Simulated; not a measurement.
# BaMn₂As₂: magnetic order against temperature

BaMn₂As₂ in the tetragonal space group I4/mmm, with a = 4.264 Å and c = 13.381 Å. Classical Heisenberg spins (576 of them), simulated by Monte Carlo with exchange couplings computed with PBEsol.

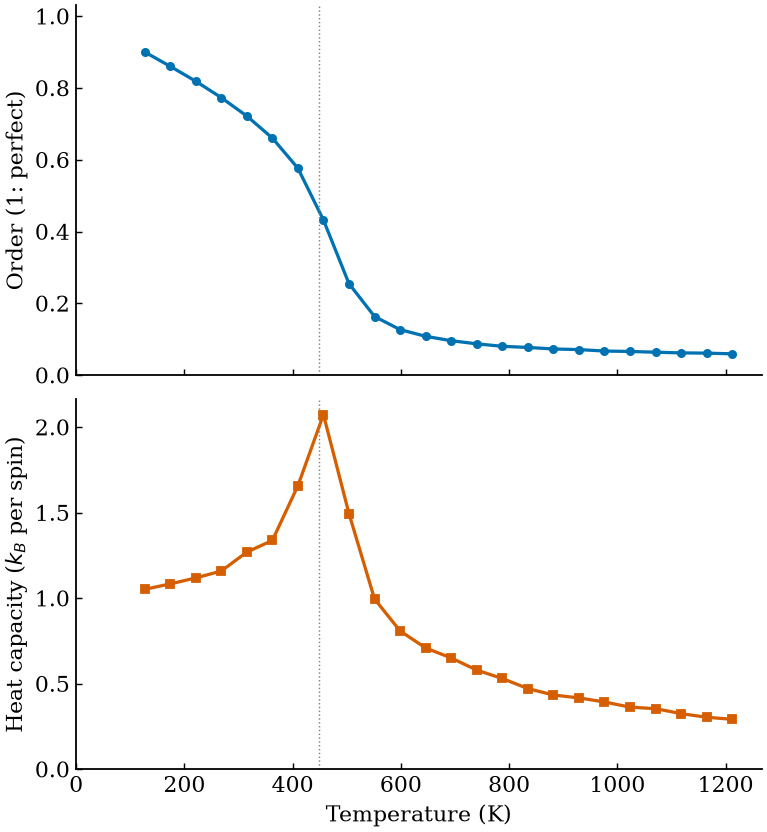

The heat capacity peaks near 448 K, where the antiferromagnetic order breaks down; the grid of temperatures makes this uncertain by some 47 K. Mean-field theory with the same couplings puts the transition at 1059 K, about 140 % higher, because it leaves out the fluctuations of neighbouring spins. Couplings and temperature belong to the order that was computed; the real material may order differently. Above the peak a little order remains because the simulated piece of crystal is finite, and the scatter of the points is statistical. Towards low temperature the heat capacity tends to one k_B per spin, not to zero: the spins are classical vectors.

Cost of the run (SCF, exchange couplings and bands, from a saved state, PBEsol, spin-polarised, BaMn2As2, 5 atoms, k-mesh 12×12×12, cutoff 420 eV): 79 min of wall time on 8 threads of Arm Neoverse N1, shared host. The earlier runs whose files it reads are not counted.
